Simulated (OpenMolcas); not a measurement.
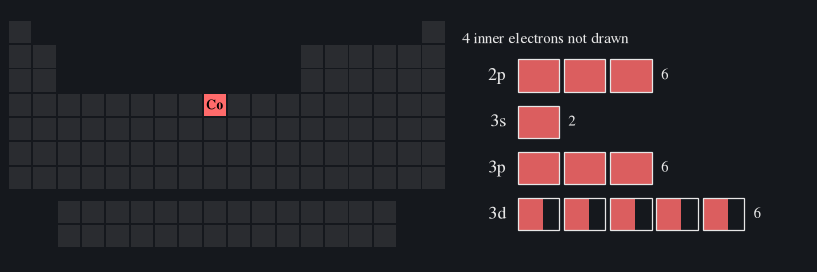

Left, the place of cobalt in the periodic table; right, the outer shells of the leading configuration of the lowest level: a box for each of the 2l + 1 orbitals, shaded by the share of the shell that is filled, with the electron count at the right.

Co³⁺: multiconfigurational calculation (part 1 of 2)

Co³⁺, among 6 point charges of −2.2 e at 2.08 Å, trigonal antiprism (D3d), axial distortion 1.02, whose field is part of the energies. Computed at this level: state-averaged CASSCF, active space 6 electrons in the shell 3d, basis ANO-RCC-VDZP, DKH2 scalar Hamiltonian, spin-orbit coupling by RASSI with atomic mean-field integrals (OpenMolcas).

### Key numbers

- outcome: converged
- energy of the lowest spin-free term: −1399.92993 hartree
- energy of the lowest spin-orbit level: −1399.93144 hartree
- largest spread among components of a term: 0.0 cm⁻¹
- hardware: 1 thread of Arm Neoverse V1, 24 GiB of memory available, shared host
- wall time: 24 s

### Remarks

Without dynamic correlation the splittings between terms come out too large, often by 20 to 50 %. Limits: point charges lack covalency, field too small at true ligand charges; small active space favours high spin, ground spin may be wrong.

### Input file
```
&GATEWAY
Coord
1

Co 0.0 0.0 0.0
Basis=ANO-RCC-VDZP
Group=XYZ
NoMove
AngMom=0.0 0.0 0.0
AMFI
XField
3 Angstrom 0
0.000000 1.720946 1.168223 -2.200000
1.490383 -0.860473 1.168223 -2.200000
1.490383 0.860473 -1.168223 -2.200000
&SEWARD
&RASSCF
FileOrb=start.orb
Symmetry=1
Spin=5
nActEl=6 0 0
Inactive=3 6
Ras2=5 0
CIRoot=5 5 1
SDav=5
CIMx=300
Iter=120 100
PrWF=0.3
OrbListing=Nothing
MaxOrb=0
>>> COPY $Project.JobIph JOB001
&RASSCF
FileOrb=start.orb
Symmetry=1
Spin=3
nActEl=6 0 0
Inactive=3 6
Ras2=5 0
CIRoot=45 45 1
SDav=45
CIMx=300
Iter=120 100
PrWF=0.3
OrbListing=Nothing
MaxOrb=0
>>> COPY $Project.JobIph JOB002
&RASSCF
FileOrb=start.orb
Symmetry=1
Spin=1
nActEl=6 0 0
Inactive=3 6
Ras2=5 0
CIRoot=50 50 1
SDav=50
CIMx=300
Iter=120 100
PrWF=0.3
OrbListing=Nothing
MaxOrb=0
>>> COPY $Project.JobIph JOB003
&RASSI
NrOfJobIphs=3 5 45 50
1 2 3 4 5
1 2 3 4 5 6 7 8 9 10 11 12 13 14 15 16 17 18 19 20 21 22 23 24 25 26 27
28 29 30 31 32 33 34 35 36 37 38 39 40 41 42 43 44 45
1 2 3 4 5 6 7 8 9 10 11 12 13 14 15 16 17 18 19 20 21 22 23 24 25 26 27
28 29 30 31 32 33 34 35 36 37 38 39 40 41 42 43 44 45 46 47 48 49 50
IphNames
JOB001
JOB002
JOB003
EJob
SpinOrbit
DIPRint=1.0
SOCoupling=1000.0
Subsets=2
Property=9
'ANGMOM' 1 'ANGMOM' 2 'ANGMOM' 3 'MLTPL  1' 1 'MLTPL  1' 2 'MLTPL  1' 3
'AMFI' 1 'AMFI' 2 'AMFI' 3
SOProperty=3
'ANGMOM' 1 'ANGMOM' 2 'ANGMOM' 3
```

The file start.orb holds starting orbitals from an earlier step. A driver script formed the levels outside the program, from RASSI's spin-orbit matrix and the active-space energies, averaged over the components of each term or state.

Launched with:
```bash
OMP_NUM_THREADS=1 MOLCAS_MEM=1689 MOLCAS_PROJECT=a pymolcas a.inp > a.log  # once for each step of the input, in one work folder
```

### The program's output (extracts)
```
--- SEWARD ---
Basis set label: CO.ANO-RCC...5S4P2D1F.

      Electronic valence basis set:
      ------------------
      Associated Effective Charge  27.000000 au
      Associated Actual Charge     27.000000 au
      Nuclear Model: Point charge

      Shell  nPrim  nBasis  Cartesian Spherical Contaminant
         s      21       5        X
         p      15       4        X
         d      10       2                 X
         f       6       1                 X
                  Relativistic Douglas-Kroll-Hess integrals:
                    - DKH order of Hamiltonian: 2
                    - DKH order of Properties : 0
                  Atomic mean-field integrals
--- RASSCF ---
Wave function specifications:
      -----------------------------

      Number of closed shell electrons          18
      Number of electrons in active shells       6
      Max number of holes in RAS1 space          0
      Max nr of electrons in RAS3 space          0
      Number of inactive orbitals                9
      Number of active orbitals                  5
      Number of secondary orbitals              20
      Spin quantum number                      2.0
      State symmetry                             1
Orbital specifications:
      -----------------------

      Symmetry species                           1   2
                                                ag  au
      Frozen orbitals                            0   0
      Inactive orbitals                          3   6
      Active orbitals                            5   0
      RAS1 orbitals                              0   0
      RAS2 orbitals                              5   0
      RAS3 orbitals                              0   0
      Secondary orbitals                         7  13
      Deleted orbitals                           0   0
      Number of basis functions                 15  19
      Number of CSFs                             5
      Number of root(s) required                 5
      Iter CI   SX   CI       RASSCF       Energy    max ROT     max BLB   max BLB  Level Ln srch  Step   QN
          iter iter root      energy       change     param      element    value   shift minimum  type update
 Nr of preliminary CI iterations:   1
      Total energies have been shifted. Add                -1000.00 au
        1   1    7    0  -399.58798952    0.00E+00   1.55E-01*   7  14 1  4.82E-01*  0.29   0.00    SX    NO
        2   1    7    0  -399.88734037   -2.99E-01* -3.69E-02    6  12 2  3.06E-01*  0.72   0.00    SX    NO
        3   1    7    0  -399.91855303   -3.12E-02*  1.56E-02    4  10 2 -5.08E-02*  0.58   0.00    SX    NO
        4   1    6    0  -399.92122181   -2.67E-03* -4.76E-03    6  12 2  3.01E-02*  0.62   0.00    SX    NO
        5   1    6    0  -399.92157420   -3.52E-04* -1.37E-03    4  10 2 -7.79E-03*  0.61   0.75    QN   YES
        6   1    5    0  -399.92162245   -4.83E-05*  6.63E-04    6  12 2  4.11E-04*  0.61   1.03    QN   YES
        7   1    5    0  -399.92162324   -7.84E-07*  6.00E-04    6  10 1  2.84E-04*  0.61   1.91    LS   YES
        8   1    5    0  -399.92162346   -2.29E-07* -4.58E-04    7  14 1 -2.22E-04*  0.61   1.00    QN   YES
        9   1    5    0  -399.92162365   -1.90E-07* -5.70E-04    6  10 1  1.12E-04*  0.61   2.25    LS   YES
       10   1    5    0  -399.92162374   -8.45E-08*  1.30E-04    6  12 2 -1.86E-04*  0.61   1.00    QN   YES
       11   1    4    0  -399.92162376   -2.49E-08*  4.11E-05    6  13 1  3.03E-05   0.61   1.28    QN   YES
       12   1    4    0  -399.92162377   -1.73E-09   4.54E-06    4  10 2  7.37E-06   0.61   1.08    QN   YES
      Convergence after 12 iterations
       13   1    4    0  -399.92162377   -6.25E-11   4.54E-06    4  10 2  2.78E-06   0.61   1.08    QN   YES
      Natural orbitals and occupation numbers for root  1
      sym 1:   1.000000   1.000000   2.000000   1.000000   1.000000
      Natural orbitals and occupation numbers for root  2
      sym 1:   1.000000   1.000000   1.000000   1.000000   2.000000
      Natural orbitals and occupation numbers for root  3
      sym 1:   1.000000   1.000000   1.000000   2.000000   1.000000
::    RASSCF root number  1 Total energy:  -1399.92992617
::    RASSCF root number  2 Total energy:  -1399.92720013
::    RASSCF root number  3 Total energy:  -1399.92720013
::    RASSCF root number  4 Total energy:  -1399.91189620
::    RASSCF root number  5 Total energy:  -1399.91189620
--- RASSCF ---
Wave function specifications:
      -----------------------------

      Number of closed shell electrons          18
      Number of electrons in active shells       6
      Max number of holes in RAS1 space          0
      Max nr of electrons in RAS3 space          0
      Number of inactive orbitals                9
      Number of active orbitals                  5
      Number of secondary orbitals              20
      Spin quantum number                      1.0
      State symmetry                             1
Orbital specifications:
      -----------------------

      Symmetry species                           1   2
                                                ag  au
      Frozen orbitals                            0   0
      Inactive orbitals                          3   6
      Active orbitals                            5   0
      RAS1 orbitals                              0   0
      RAS2 orbitals                              5   0
      RAS3 orbitals                              0   0
      Secondary orbitals                         7  13
      Deleted orbitals                           0   0
      Number of basis functions                 15  19
      Number of CSFs                            45
      Number of root(s) required                45
      Iter CI   SX   CI       RASSCF       Energy    max ROT     max BLB   max BLB  Level Ln srch  Step   QN
          iter iter root      energy       change     param      element    value   shift minimum  type update
 Nr of preliminary CI iterations:   1
      Total energies have been shifted. Add                -1000.00 au
        1   1    6    0  -399.74241261    0.00E+00   7.78E-03    7  14 1 -2.10E-02*  0.61   0.00    SX    NO
        2   1    6    0  -399.74314324   -7.31E-04* -1.25E-03    6  10 2 -1.58E-02*  0.59   0.00    SX    NO
        3   1    6    0  -399.74321504   -7.18E-05*  8.65E-04    6  13 1 -2.31E-03*  0.60   0.00    SX    NO
        4   1    6    0  -399.74322303   -7.99E-06*  2.96E-04    6  10 2 -1.68E-03*  0.60   0.00    SX    NO
        5   1    5    0  -399.74322404   -1.01E-06*  2.23E-04    4  12 2  3.11E-04*  0.60   0.80    QN   YES
        6   1    5    0  -399.74322422   -1.85E-07* -3.77E-04    6  10 1  1.26E-04*  0.60   1.43    QN   YES
        7   1    5    0  -399.74322430   -7.93E-08* -5.61E-04    6  10 1  8.63E-05   0.60   1.88    QN   YES
        8   1    5    0  -399.74322436   -6.16E-08*  2.78E-04    6  13 1  7.60E-05   0.60   1.43    QN   YES
        9   1    4    0  -399.74322438   -1.70E-08*  3.75E-05    6  13 1  3.37E-05   0.60   1.28    QN   YES
       10   1    3    0  -399.74322438   -1.94E-09  -9.36E-06    6  13 1  4.91E-06   0.60   1.13    QN   YES
      Convergence after 10 iterations
       11   1    3    0  -399.74322438   -6.03E-11  -9.36E-06    6   9 1  6.98E-07   0.60   1.13    QN   YES
      Natural orbitals and occupation numbers for root  1
      sym 1:   1.455257   0.658586   1.772315   0.658586   1.455256
      Natural orbitals and occupation numbers for root  2
      sym 1:   1.577020   0.504236   1.323089   0.854140   1.741514
      Natural orbitals and occupation numbers for root  3
      sym 1:   1.741880   0.852201   1.582116   0.507163   1.316641
::    RASSCF root number  1 Total energy:  -1399.81671224
::    RASSCF root number  2 Total energy:  -1399.81649526
::    RASSCF root number  3 Total energy:  -1399.81649526
::    RASSCF root number  4 Total energy:  -1399.81160357
::    RASSCF root number  5 Total energy:  -1399.81160357
::    RASSCF root number  6 Total energy:  -1399.81118252
::    RASSCF root number  7 Total energy:  -1399.80565477
::    RASSCF root number  8 Total energy:  -1399.80565477
::    RASSCF root number  9 Total energy:  -1399.80463420
::    RASSCF root number 10 Total energy:  -1399.80110991
::    RASSCF root number 11 Total energy:  -1399.80110991
::    RASSCF root number 12 Total energy:  -1399.79404306
::    RASSCF root number 13 Total energy:  -1399.79404306
::    RASSCF root number 14 Total energy:  -1399.79335705
::    RASSCF root number 15 Total energy:  -1399.78872970
::    RASSCF root number 16 Total energy:  -1399.78812148
::    RASSCF root number 17 Total energy:  -1399.78812148
::    RASSCF root number 18 Total energy:  -1399.78394015
::    RASSCF root number 19 Total energy:  -1399.78340554
::    RASSCF root number 20 Total energy:  -1399.78284906
::    RASSCF root number 21 Total energy:  -1399.78284906
::    RASSCF root number 22 Total energy:  -1399.77980879
::    RASSCF root number 23 Total energy:  -1399.77980879
::    RASSCF root number 24 Total energy:  -1399.77977963
::    RASSCF root number 25 Total energy:  -1399.77316870
::    RASSCF root number 26 Total energy:  -1399.77316870
::    RASSCF root number 27 Total energy:  -1399.76669215
::    RASSCF root number 28 Total energy:  -1399.76582134
::    RASSCF root number 29 Total energy:  -1399.76582134
::    RASSCF root number 30 Total energy:  -1399.76537136
--- RASSCF ---
Wave function specifications:
      -----------------------------

      Number of closed shell electrons          18
      Number of electrons in active shells       6
      Max number of holes in RAS1 space          0
      Max nr of electrons in RAS3 space          0
      Number of inactive orbitals                9
      Number of active orbitals                  5
      Number of secondary orbitals              20
      Spin quantum number                      0.0
      State symmetry                             1
Orbital specifications:
      -----------------------

      Symmetry species                           1   2
                                                ag  au
      Frozen orbitals                            0   0
      Inactive orbitals                          3   6
      Active orbitals                            5   0
      RAS1 orbitals                              0   0
      RAS2 orbitals                              5   0
      RAS3 orbitals                              0   0
      Secondary orbitals                         7  13
      Deleted orbitals                           0   0
      Number of basis functions                 15  19
      Number of CSFs                            50
      Number of root(s) required                50
      Iter CI   SX   CI       RASSCF       Energy    max ROT     max BLB   max BLB  Level Ln srch  Step   QN
          iter iter root      energy       change     param      element    value   shift minimum  type update
 Nr of preliminary CI iterations:   1
      Total energies have been shifted. Add                -1000.00 au
        1   1    6    0  -399.65443020    0.00E+00  -3.59E-03    7  14 1 -1.02E-02*  0.60   0.00    SX    NO
        2   1    6    0  -399.65461161   -1.81E-04*  6.31E-04    5  11 2 -7.97E-03*  0.59   0.00    SX    NO
        3   1    6    0  -399.65463001   -1.84E-05* -3.95E-04    7  14 1 -1.12E-03*  0.59   0.00    SX    NO
        4   1    5    0  -399.65463218   -2.17E-06*  1.92E-04    5  11 2 -8.75E-04*  0.59   0.00    SX    NO
        5   1    5    0  -399.65463251   -3.28E-07*  1.68E-04    4  12 2  1.79E-04*  0.59   0.84    QN   YES
        6   1    5    0  -399.65463260   -9.18E-08*  2.30E-04    6  10 1  8.68E-05   0.59   2.37    LS   YES
        7   1    5    0  -399.65463265   -4.62E-08* -2.93E-04    7  14 1  1.10E-04*  0.59   1.00    QN   YES
        8   1    5    0  -399.65463272   -7.44E-08* -4.40E-04    7  14 1  7.61E-05   0.59   2.50    LS   YES
        9   1    5    0  -399.65463278   -5.51E-08*  1.81E-04    4  12 2  9.50E-05   0.59   1.31    QN   YES
       10   1    4    0  -399.65463279   -1.26E-08*  1.67E-05    6  10 2  3.10E-05   0.59   1.21    QN   YES
       11   1    3    0  -399.65463279   -6.27E-10  -1.87E-06    6   9 1  1.43E-06   0.59   1.05    QN   YES
      Convergence after 11 iterations
       12   1    3    0  -399.65463279   -6.59E-12  -1.87E-06    6   9 1  6.46E-07   0.59   1.05    QN   YES
      Natural orbitals and occupation numbers for root  1
      sym 1:   1.865308   1.884844   0.192271   0.192271   1.865308
      Natural orbitals and occupation numbers for root  2
      sym 1:   1.936117   1.433746   0.598196   0.598196   1.433746
      Natural orbitals and occupation numbers for root  3
      sym 1:   1.685882   1.233230   0.371574   0.790497   1.918817
::    RASSCF root number  1 Total energy:  -1399.76921330
::    RASSCF root number  2 Total energy:  -1399.76226092
::    RASSCF root number  3 Total energy:  -1399.76085541
::    RASSCF root number  4 Total energy:  -1399.76085541
::    RASSCF root number  5 Total energy:  -1399.75423560
::    RASSCF root number  6 Total energy:  -1399.75332143
::    RASSCF root number  7 Total energy:  -1399.75332143
::    RASSCF root number  8 Total energy:  -1399.74556533
::    RASSCF root number  9 Total energy:  -1399.74556532
::    RASSCF root number 10 Total energy:  -1399.74228571
::    RASSCF root number 11 Total energy:  -1399.74224396
::    RASSCF root number 12 Total energy:  -1399.74143043
::    RASSCF root number 13 Total energy:  -1399.74143043
::    RASSCF root number 14 Total energy:  -1399.74069668
::    RASSCF root number 15 Total energy:  -1399.73847805
::    RASSCF root number 16 Total energy:  -1399.73821996
::    RASSCF root number 17 Total energy:  -1399.73821996
::    RASSCF root number 18 Total energy:  -1399.73299437
::    RASSCF root number 19 Total energy:  -1399.73299437
::    RASSCF root number 20 Total energy:  -1399.72648748
::    RASSCF root number 21 Total energy:  -1399.72627577
::    RASSCF root number 22 Total energy:  -1399.72627577
::    RASSCF root number 23 Total energy:  -1399.70424264
::    RASSCF root number 24 Total energy:  -1399.69868453
::    RASSCF root number 25 Total energy:  -1399.69868452
::    RASSCF root number 26 Total energy:  -1399.69599315
::    RASSCF root number 27 Total energy:  -1399.68390084
::    RASSCF root number 28 Total energy:  -1399.68390084
::    RASSCF root number 29 Total energy:  -1399.65980383
::    RASSCF root number 30 Total energy:  -1399.65845438
```

(Continued in part 2.)
